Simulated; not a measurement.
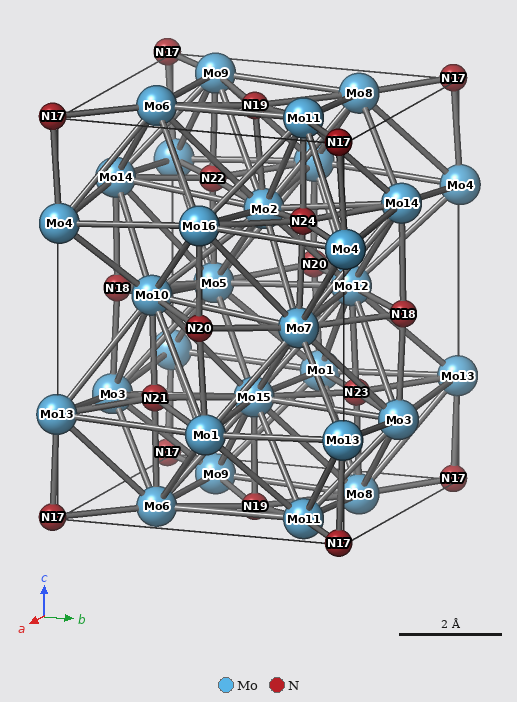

The starting structure (ball-and-stick view of the cell of the calculation, seen slightly off an axis; atoms are numbered from 1 in the order of the input). An atom can appear more than once, as a periodic image.

Molecular dynamics of Mo2N (part 1 of 2)

The run: molecular dynamics of Mo2N (P1, 24 atoms in the cell). Method and program: DFT PBE, scalar-relativistic, plane waves, PAW, no spin polarisation.

The structure derives from an entry of the Crystallography Open Database. It belongs to a series of runs on one base structure; here: dynamics (NVT, Langevin thermostat) at 1100 K, volume × 1.03. Figures and captions count atoms from 1; the log counts them from 0 in places.

Log:
```
Warning: md: disabling space-group detection — thermal motion breaks the input geometry's symmetry, so no spatial operation reduces the k-mesh or symmetrises the density; time reversal is kept, so that k and −k are solved as one point where they differ and the mesh holds both, and exact exchange and, on two spinor components, a DFT+U term hold to it where the run has them: on two components no moment then forms, and a state that bears one, which a typed moment (crystal.atoms[].spin; refused beside efield: under a hybrid functional) reaches, can lie lower, under hf by electronvolts; crystal.symmetry.detect: false (a key that needs symmetry detection or time reversal refuses this as the deck is read) with time_reversal: false beside it drops time reversal too
Warning: output.stress: scf.convergence.dr2_threshold = 1e-7 eV (the SCF's general default) is looser than the 2.4e-9 eV advised for a printed stress (1e-10 eV for each atom of the cell: 24). What an SCF threshold leaves in a stress goes as its square root, and in the free energy as the threshold itself, and one threshold admits the most on a small cell: of the crystals measured, under no hybrid functional and no lock of the moments, on runs that ended without the residual-converged pass, on stresses that held no estimate of that error, the worst erred by over 100 MPa in a component at 1e-7 eV an atom and by under 5 at 1e-10. Set scf.convergence.dr2_threshold to 2.4e-9 eV or tighter. The threshold is an SCF's pass mark: one that does not reach it within its budget of iterations ends unconverged, or closes short of it on a stop that the run arms, and scf.convergence.dr2_threshold's page says what that costs each kind of run
Engine: dft, aarch64-unknown-linux-gnu
Pseudopotentials: kind: paw
Pseudopotential: Mo, paw, valence charge 14, recommended cutoff 420 eV (normal), Mo.paw
Pseudopotential: N, paw, valence charge 5, recommended cutoff 420 eV (normal), N.paw
Functional definition: PBE
  parameter kappa = 0.804
  parameter beta = 0.06672455060314922
  exchange = pbe_x(kappa = kappa, mu = beta*pi^2/3)
  correlation = pbe_c(beta = beta)
Crystal: 24 atoms, lattice volume = 299.248 Å³
Basis set: ecut = 420 eV, 5847 PW (Γ), exchange–correlation on 90×90×120 points (8 copies of the dense FFT grid, shifted against one another)
Bands: 159, of which v1, the nominal top of the filled ones, is band 132 counted from 1 (131 counted from 0)
Symmetry: 1 space group operations
k-points: 16 of 32 (time reversal used)
Non-local potential: Mo, projectors of the file, l = 0: 3, l = 1: 2, l = 2: 2, l = 3: 1
Non-local potential: N, projectors of the file, l = 0: 2, l = 1: 2, l = 2: 1
PAW form: soft (Blöchl's): semilocal exchange-correlation on the pseudo side does not see the compensation charge
PAW one-centre angular grid: Mo, 590 points (default); XC on 64 Gauss nodes
PAW one-centre angular grid: N, 110 points (default); XC on 64 Gauss nodes
Initial density: superposition of atomic densities (neutral atoms: chi_scale 0, normalization atom), corrected by the library's trained network
Initial wavefunctions: pseudopotential atomic-orbital guess
Functional: x = pbe(κ = 0.804, μ = 0.2195149727645171), c = pbe(β = 0.06672455060314922)
SCF iter   1: F=—  HF=-82373.991372 eV  |F-HF|=—  |Δ(HF+E_count)|=         —  Δρ=6.99e-3  dr2=1.29e-1  ethr=1.77e-3  ⟨swp⟩=4.8  Hψ=8595  notcnv=0
preconditioner: auto → Kerker (q_TF=auto, 2.672 Å⁻¹)  [metal: Δε(μ)=0.014 eV  Ē_g=6.720 eV  σ=0.095 eV  W_gap=0.04  n_scr=98 (ndim 8)  ℏωp=25.0 eV  f_vac=0.000  D(μ)=15.12/eV (n_scr^D=126)]
SCF iter   2: F=—  HF=-82373.993898 eV  |F-HF|=—  |Δ(HF+E_count)|=   2.53e-3  Δρ=3.82e-3  dr2=3.71e-2  ethr=4.90e-5  ⟨swp⟩=1.9  Hψ=2955  notcnv=0
SCF iter   3: F=—  HF=-82373.995771 eV  |F-HF|=—  |Δ(HF+E_count)|=   1.87e-3  Δρ=5.00e-4  dr2=9.88e-4  ethr=1.41e-5  ⟨swp⟩=2.8  Hψ=3520  notcnv=0
SCF iter   4: F=—  HF=-82373.995705 eV  |F-HF|=—  |Δ(HF+E_count)|=   6.62e-5  Δρ=1.43e-4  dr2=8.52e-5  ethr=3.74e-7  ⟨swp⟩=2.0  Hψ=3474  notcnv=0
SCF iter   5: F=—  HF=-82373.995838 eV  |F-HF|=—  |Δ(HF+E_count)|=   1.33e-4  Δρ=4.22e-5  dr2=6.83e-6  ethr=3.23e-8  ⟨swp⟩=2.0  Hψ=3634  notcnv=0
SCF iter   6: F=—  HF=-82373.995837 eV  |F-HF|=—  |Δ(HF+E_count)|=   2.51e-7  Δρ=8.01e-6  dr2=3.26e-7  ethr=2.59e-9  ⟨swp⟩=2.0  Hψ=3539  notcnv=0
SCF iter   7: F=-82373.995837 eV  HF=-82373.995837 eV  |F-HF|=1.06e-8  |Δ(HF+E_count)|=   1.70e-8  Δρ=2.02e-6  dr2=1.77e-8  ethr=3.79e-11  ⟨swp⟩=4.0  Hψ=7871  notcnv=0
SCF 1 converged in 7 iterations: F = -82373.995837 eV  dr2 = 1.77e-8
  greatest PAW one-centre occupation: 0.998 electrons in one spin orbital (limit 2), on the Mo atom at site 9 (counted from 0), in its partial waves of l = 0
md step     0: t =     0.00 fs  T =  1054.2 K  F+E_penalty+E_count = -82373.99583738 eV  E_kin = 3.270278 eV  P_inst = -5.8776 GPa  (7 SCF iters)
Initial density: handed on by an earlier stage of this run
Initial wavefunctions: those handed on with the density
iter 1 solved again at ethr=1.34e-5 eV; its pass at ethr=3.10e-3 eV (dr2=3.54e-2 eV) is discarded
SCF iter   1: F=—  HF=-82373.934224 eV  |F-HF|=—  |Δ(HF+E_count)|=         —  Δρ=2.98e-3  dr2=3.40e-2  ethr=1.34e-5  ⟨swp⟩=2.0  Hψ=12673  notcnv=0
preconditioner: auto → Kerker (q_TF=auto, 2.672 Å⁻¹)  [metal: Δε(μ)=0.015 eV  Ē_g=6.717 eV  σ=0.095 eV  W_gap=0.04  n_scr=98 (ndim 8)  ℏωp=25.0 eV  f_vac=0.000  D(μ)=15.07/eV (n_scr^D=126)]
SCF iter   2: F=—  HF=-82373.930884 eV  |F-HF|=—  |Δ(HF+E_count)|=   3.34e-3  Δρ=1.72e-3  dr2=1.16e-2  ethr=1.29e-5  ⟨swp⟩=1.0  Hψ=2544  notcnv=0
SCF iter   3: F=—  HF=-82373.929043 eV  |F-HF|=—  |Δ(HF+E_count)|=   1.84e-3  Δρ=2.46e-4  dr2=2.37e-4  ethr=4.38e-6  ⟨swp⟩=2.3  Hψ=3412  notcnv=0
SCF iter   4: F=—  HF=-82373.929016 eV  |F-HF|=—  |Δ(HF+E_count)|=   2.69e-5  Δρ=6.36e-5  dr2=2.11e-5  ethr=8.98e-8  ⟨swp⟩=2.0  Hψ=3495  notcnv=0
SCF iter   5: F=—  HF=-82373.929132 eV  |F-HF|=—  |Δ(HF+E_count)|=   1.16e-4  Δρ=2.11e-5  dr2=2.25e-6  ethr=8.01e-9  ⟨swp⟩=2.0  Hψ=3635  notcnv=0
SCF iter   6: F=-82373.929132 eV  HF=-82373.929132 eV  |F-HF|=6.50e-8  |Δ(HF+E_count)|=   3.12e-7  Δρ=4.09e-6  dr2=9.80e-8  ethr=3.79e-11  ⟨swp⟩=3.0  Hψ=9379  notcnv=0
SCF 2 converged in 6 iterations: F = -82373.929132 eV  dr2 = 9.80e-8
md step     1: t =     2.00 fs  T =  1164.5 K  F+E_penalty+E_count = -82373.92913163 eV  E_kin = 3.612528 eV  P_inst = -5.5997 GPa  (6 SCF iters)
[... from here on the SCF iterations and repeated set-up lines of each step are left out, up to the last step ...]
SCF 3 converged in 7 iterations: F = -82373.817993 eV  dr2 = 4.72e-9
md step     2: t =     4.00 fs  T =  1244.9 K  F+E_penalty+E_count = -82373.81799347 eV  E_kin = 3.861912 eV  P_inst = -5.2559 GPa  (7 SCF iters)
SCF 4 converged in 7 iterations: F = -82373.666707 eV  dr2 = 5.63e-9
md step     3: t =     6.00 fs  T =  1287.0 K  F+E_penalty+E_count = -82373.66670682 eV  E_kin = 3.992657 eV  P_inst = -4.8721 GPa  (7 SCF iters)
SCF 5 converged in 7 iterations: F = -82373.491150 eV  dr2 = 5.79e-9
md step     4: t =     8.00 fs  T =  1259.0 K  F+E_penalty+E_count = -82373.49114968 eV  E_kin = 3.905669 eV  P_inst = -4.4616 GPa  (7 SCF iters)
SCF 6 converged in 5 iterations: F = -82373.298109 eV  dr2 = 5.06e-8
md step     5: t =    10.00 fs  T =  1153.5 K  F+E_penalty+E_count = -82373.29810888 eV  E_kin = 3.578588 eV  P_inst = -4.0847 GPa  (5 SCF iters)
SCF 7 converged in 5 iterations: F = -82373.107507 eV  dr2 = 7.80e-8
md step     6: t =    12.00 fs  T =  1172.2 K  F+E_penalty+E_count = -82373.10750718 eV  E_kin = 3.636365 eV  P_inst = -3.6072 GPa  (5 SCF iters)
SCF 8 converged in 5 iterations: F = -82372.930244 eV  dr2 = 4.23e-8
md step     7: t =    14.00 fs  T =  1087.4 K  F+E_penalty+E_count = -82372.93024446 eV  E_kin = 3.373444 eV  P_inst = -3.2979 GPa  (5 SCF iters)
SCF 9 converged in 5 iterations: F = -82372.786682 eV  dr2 = 5.32e-8
md step     8: t =    16.00 fs  T =  1025.2 K  F+E_penalty+E_count = -82372.78668250 eV  E_kin = 3.180526 eV  P_inst = -3.0282 GPa  (5 SCF iters)
SCF 10 converged in 6 iterations: F = -82372.681566 eV  dr2 = 6.97e-9
md step     9: t =    18.00 fs  T =   957.6 K  F+E_penalty+E_count = -82372.68156619 eV  E_kin = 2.970622 eV  P_inst = -2.8411 GPa  (6 SCF iters)
SCF 11 converged in 7 iterations: F = -82372.622908 eV  dr2 = 6.98e-9
md step    10: t =    20.00 fs  T =  1000.4 K  F+E_penalty+E_count = -82372.62290812 eV  E_kin = 3.103532 eV  P_inst = -2.6292 GPa  (7 SCF iters)
SCF 12 converged in 5 iterations: F = -82372.608925 eV  dr2 = 9.44e-8
md step    11: t =    22.00 fs  T =   969.5 K  F+E_penalty+E_count = -82372.60892484 eV  E_kin = 3.007587 eV  P_inst = -2.5783 GPa  (5 SCF iters)
SCF 13 converged in 5 iterations: F = -82372.590615 eV  dr2 = 5.13e-8
md step    12: t =    24.00 fs  T =   920.6 K  F+E_penalty+E_count = -82372.59061501 eV  E_kin = 2.855879 eV  P_inst = -2.5308 GPa  (5 SCF iters)
SCF 14 converged in 5 iterations: F = -82372.539207 eV  dr2 = 9.17e-8
md step    13: t =    26.00 fs  T =   837.0 K  F+E_penalty+E_count = -82372.53920670 eV  E_kin = 2.596476 eV  P_inst = -2.4439 GPa  (5 SCF iters)
SCF 15 converged in 5 iterations: F = -82372.477742 eV  dr2 = 6.78e-8
md step    14: t =    28.00 fs  T =   738.8 K  F+E_penalty+E_count = -82372.47774199 eV  E_kin = 2.291888 eV  P_inst = -2.3607 GPa  (5 SCF iters)
SCF 16 converged in 5 iterations: F = -82372.436697 eV  dr2 = 9.96e-8
md step    15: t =    30.00 fs  T =   673.3 K  F+E_penalty+E_count = -82372.43669689 eV  E_kin = 2.088586 eV  P_inst = -2.3075 GPa  (5 SCF iters)
SCF 17 converged in 6 iterations: F = -82372.411650 eV  dr2 = 1.25e-8
md step    16: t =    32.00 fs  T =   765.2 K  F+E_penalty+E_count = -82372.41164952 eV  E_kin = 2.373965 eV  P_inst = -2.1172 GPa  (6 SCF iters)
SCF 18 converged in 6 iterations: F = -82372.389207 eV  dr2 = 1.15e-8
md step    17: t =    34.00 fs  T =   724.4 K  F+E_penalty+E_count = -82372.38920672 eV  E_kin = 2.247365 eV  P_inst = -2.0747 GPa  (6 SCF iters)
SCF 19 converged in 5 iterations: F = -82372.381401 eV  dr2 = 4.86e-8
md step    18: t =    36.00 fs  T =   703.9 K  F+E_penalty+E_count = -82372.38140124 eV  E_kin = 2.183605 eV  P_inst = -2.0260 GPa  (5 SCF iters)
SCF 20 converged in 6 iterations: F = -82372.382802 eV  dr2 = 6.82e-9
md step    19: t =    38.00 fs  T =   707.9 K  F+E_penalty+E_count = -82372.38280219 eV  E_kin = 2.195946 eV  P_inst = -1.9589 GPa  (6 SCF iters)
SCF 21 converged in 6 iterations: F = -82372.399955 eV  dr2 = 7.11e-8
md step    20: t =    40.00 fs  T =   809.1 K  F+E_penalty+E_count = -82372.39995543 eV  E_kin = 2.509986 eV  P_inst = -1.8163 GPa  (6 SCF iters)
SCF 22 converged in 6 iterations: F = -82372.416017 eV  dr2 = 1.38e-8
md step    21: t =    42.00 fs  T =   861.3 K  F+E_penalty+E_count = -82372.41601730 eV  E_kin = 2.671877 eV  P_inst = -1.6936 GPa  (6 SCF iters)
SCF 23 converged in 6 iterations: F = -82372.401168 eV  dr2 = 9.89e-9
md step    22: t =    44.00 fs  T =  1049.7 K  F+E_penalty+E_count = -82372.40116771 eV  E_kin = 3.256534 eV  P_inst = -1.3550 GPa  (6 SCF iters)
SCF 24 converged in 5 iterations: F = -82372.358861 eV  dr2 = 8.76e-8
md step    23: t =    46.00 fs  T =  1036.5 K  F+E_penalty+E_count = -82372.35886132 eV  E_kin = 3.215414 eV  P_inst = -1.2083 GPa  (5 SCF iters)
SCF 25 converged in 5 iterations: F = -82372.311572 eV  dr2 = 4.76e-8
md step    24: t =    48.00 fs  T =   936.7 K  F+E_penalty+E_count = -82372.31157187 eV  E_kin = 2.905819 eV  P_inst = -1.1350 GPa  (5 SCF iters)
SCF 26 converged in 6 iterations: F = -82372.249818 eV  dr2 = 8.29e-9
md step    25: t =    50.00 fs  T =   914.5 K  F+E_penalty+E_count = -82372.24981758 eV  E_kin = 2.836864 eV  P_inst = -0.9386 GPa  (6 SCF iters)
SCF 27 converged in 5 iterations: F = -82372.170639 eV  dr2 = 3.90e-8
md step    26: t =    52.00 fs  T =   798.0 K  F+E_penalty+E_count = -82372.17063918 eV  E_kin = 2.475552 eV  P_inst = -0.8144 GPa  (5 SCF iters)
SCF 28 converged in 6 iterations: F = -82372.107063 eV  dr2 = 8.99e-9
md step    27: t =    54.00 fs  T =   789.0 K  F+E_penalty+E_count = -82372.10706294 eV  E_kin = 2.447755 eV  P_inst = -0.6180 GPa  (6 SCF iters)
SCF 29 converged in 6 iterations: F = -82372.085339 eV  dr2 = 9.76e-9
md step    28: t =    56.00 fs  T =   862.1 K  F+E_penalty+E_count = -82372.08533906 eV  E_kin = 2.674327 eV  P_inst = -0.4232 GPa  (6 SCF iters)
SCF 30 converged in 5 iterations: F = -82372.083568 eV  dr2 = 9.87e-8
md step    29: t =    58.00 fs  T =   894.9 K  F+E_penalty+E_count = -82372.08356778 eV  E_kin = 2.776120 eV  P_inst = -0.3128 GPa  (5 SCF iters)
SCF 31 converged in 6 iterations: F = -82372.092651 eV  dr2 = 8.20e-8
md step    30: t =    60.00 fs  T =   827.5 K  F+E_penalty+E_count = -82372.09265102 eV  E_kin = 2.567258 eV  P_inst = -0.3244 GPa  (6 SCF iters)
SCF 32 converged in 6 iterations: F = -82372.134375 eV  dr2 = 1.16e-8
md step    31: t =    62.00 fs  T =   808.3 K  F+E_penalty+E_count = -82372.13437525 eV  E_kin = 2.507575 eV  P_inst = -0.3390 GPa  (6 SCF iters)
SCF 33 converged in 6 iterations: F = -82372.176920 eV  dr2 = 9.59e-9
md step    32: t =    64.00 fs  T =   845.4 K  F+E_penalty+E_count = -82372.17691976 eV  E_kin = 2.622683 eV  P_inst = -0.2934 GPa  (6 SCF iters)
SCF 34 converged in 6 iterations: F = -82372.198309 eV  dr2 = 7.65e-9
md step    33: t =    66.00 fs  T =   880.3 K  F+E_penalty+E_count = -82372.19830937 eV  E_kin = 2.731045 eV  P_inst = -0.2243 GPa  (6 SCF iters)
SCF 35 converged in 5 iterations: F = -82372.213566 eV  dr2 = 6.09e-8
md step    34: t =    68.00 fs  T =   906.0 K  F+E_penalty+E_count = -82372.21356596 eV  E_kin = 2.810708 eV  P_inst = -0.1934 GPa  (5 SCF iters)
SCF 36 converged in 6 iterations: F = -82372.197331 eV  dr2 = 7.99e-9
md step    35: t =    70.00 fs  T =  1071.4 K  F+E_penalty+E_count = -82372.19733125 eV  E_kin = 3.323867 eV  P_inst = 0.0549 GPa  (6 SCF iters)
SCF 37 converged in 6 iterations: F = -82372.135803 eV  dr2 = 6.36e-9
md step    36: t =    72.00 fs  T =  1071.2 K  F+E_penalty+E_count = -82372.13580283 eV  E_kin = 3.323261 eV  P_inst = 0.2090 GPa  (6 SCF iters)
SCF 38 converged in 5 iterations: F = -82372.052764 eV  dr2 = 9.79e-8
md step    37: t =    74.00 fs  T =  1062.7 K  F+E_penalty+E_count = -82372.05276446 eV  E_kin = 3.296702 eV  P_inst = 0.3955 GPa  (5 SCF iters)
SCF 39 converged in 5 iterations: F = -82371.954161 eV  dr2 = 6.29e-8
md step    38: t =    76.00 fs  T =   920.9 K  F+E_penalty+E_count = -82371.95416096 eV  E_kin = 2.856969 eV  P_inst = 0.4685 GPa  (5 SCF iters)
SCF 40 converged in 6 iterations: F = -82371.860374 eV  dr2 = 8.62e-9
md step    39: t =    78.00 fs  T =  1109.3 K  F+E_penalty+E_count = -82371.86037363 eV  E_kin = 3.441186 eV  P_inst = 0.9115 GPa  (6 SCF iters)
SCF 41 converged in 7 iterations: F = -82371.766402 eV  dr2 = 6.53e-9
md step    40: t =    80.00 fs  T =  1141.2 K  F+E_penalty+E_count = -82371.76640195 eV  E_kin = 3.540170 eV  P_inst = 1.2114 GPa  (7 SCF iters)
SCF 42 converged in 6 iterations: F = -82371.668624 eV  dr2 = 9.66e-9
md step    41: t =    82.00 fs  T =  1042.6 K  F+E_penalty+E_count = -82371.66862359 eV  E_kin = 3.234348 eV  P_inst = 1.3722 GPa  (6 SCF iters)
SCF 43 converged in 5 iterations: F = -82371.590776 eV  dr2 = 9.86e-8
md step    42: t =    84.00 fs  T =  1130.6 K  F+E_penalty+E_count = -82371.59077600 eV  E_kin = 3.507493 eV  P_inst = 1.6607 GPa  (5 SCF iters)
SCF 44 converged in 5 iterations: F = -82371.527842 eV  dr2 = 6.59e-8
md step    43: t =    86.00 fs  T =  1005.3 K  F+E_penalty+E_count = -82371.52784198 eV  E_kin = 3.118547 eV  P_inst = 1.6343 GPa  (5 SCF iters)
SCF 45 converged in 6 iterations: F = -82371.471518 eV  dr2 = 1.87e-8
md step    44: t =    88.00 fs  T =  1181.3 K  F+E_penalty+E_count = -82371.47151799 eV  E_kin = 3.664572 eV  P_inst = 1.9009 GPa  (6 SCF iters)
SCF 46 converged in 5 iterations: F = -82371.419874 eV  dr2 = 8.61e-8
md step    45: t =    90.00 fs  T =  1157.2 K  F+E_penalty+E_count = -82371.41987353 eV  E_kin = 3.589821 eV  P_inst = 1.9063 GPa  (5 SCF iters)
SCF 47 converged in 5 iterations: F = -82371.367559 eV  dr2 = 7.90e-8
md step    46: t =    92.00 fs  T =  1100.2 K  F+E_penalty+E_count = -82371.36755915 eV  E_kin = 3.412957 eV  P_inst = 1.8705 GPa  (5 SCF iters)
SCF 48 converged in 5 iterations: F = -82371.302738 eV  dr2 = 3.83e-8
md step    47: t =    94.00 fs  T =  1133.6 K  F+E_penalty+E_count = -82371.30273837 eV  E_kin = 3.516622 eV  P_inst = 1.9857 GPa  (5 SCF iters)
SCF 49 converged in 6 iterations: F = -82371.216706 eV  dr2 = 8.96e-9
md step    48: t =    96.00 fs  T =  1116.3 K  F+E_penalty+E_count = -82371.21670588 eV  E_kin = 3.463106 eV  P_inst = 2.0772 GPa  (6 SCF iters)
SCF 50 converged in 6 iterations: F = -82371.130753 eV  dr2 = 1.62e-8
md step    49: t =    98.00 fs  T =  1102.7 K  F+E_penalty+E_count = -82371.13075319 eV  E_kin = 3.420781 eV  P_inst = 2.1688 GPa  (6 SCF iters)
SCF 51 converged in 7 iterations: F = -82371.064657 eV  dr2 = 7.45e-9
md step    50: t =   100.00 fs  T =  1049.8 K  F+E_penalty+E_count = -82371.06465734 eV  E_kin = 3.256702 eV  P_inst = 2.2068 GPa  (7 SCF iters)
SCF 52 converged in 6 iterations: F = -82371.026556 eV  dr2 = 1.20e-8
md step    51: t =   102.00 fs  T =  1156.8 K  F+E_penalty+E_count = -82371.02655594 eV  E_kin = 3.588819 eV  P_inst = 2.3804 GPa  (6 SCF iters)
SCF 53 converged in 5 iterations: F = -82371.013704 eV  dr2 = 8.97e-8
md step    52: t =   104.00 fs  T =  1058.8 K  F+E_penalty+E_count = -82371.01370423 eV  E_kin = 3.284774 eV  P_inst = 2.2892 GPa  (5 SCF iters)
SCF 54 converged in 5 iterations: F = -82370.999331 eV  dr2 = 7.58e-8
md step    53: t =   106.00 fs  T =  1032.1 K  F+E_penalty+E_count = -82370.99933141 eV  E_kin = 3.201688 eV  P_inst = 2.2839 GPa  (5 SCF iters)
SCF 55 converged in 5 iterations: F = -82370.973001 eV  dr2 = 8.64e-8
```

The PBE dynamics run behind this (24 atoms in its input) needed 18 min of wall time on 4 threads of Arm Neoverse V2, with a peak memory of 1.8 GiB. Launch command: `dft run input.yaml --threads 4 --pin off --max-ram 9216MiB --backend cpu --events-out ev --progress --plain --runs-dir out`. The host was shared, so the time is rough. The program was a development build.
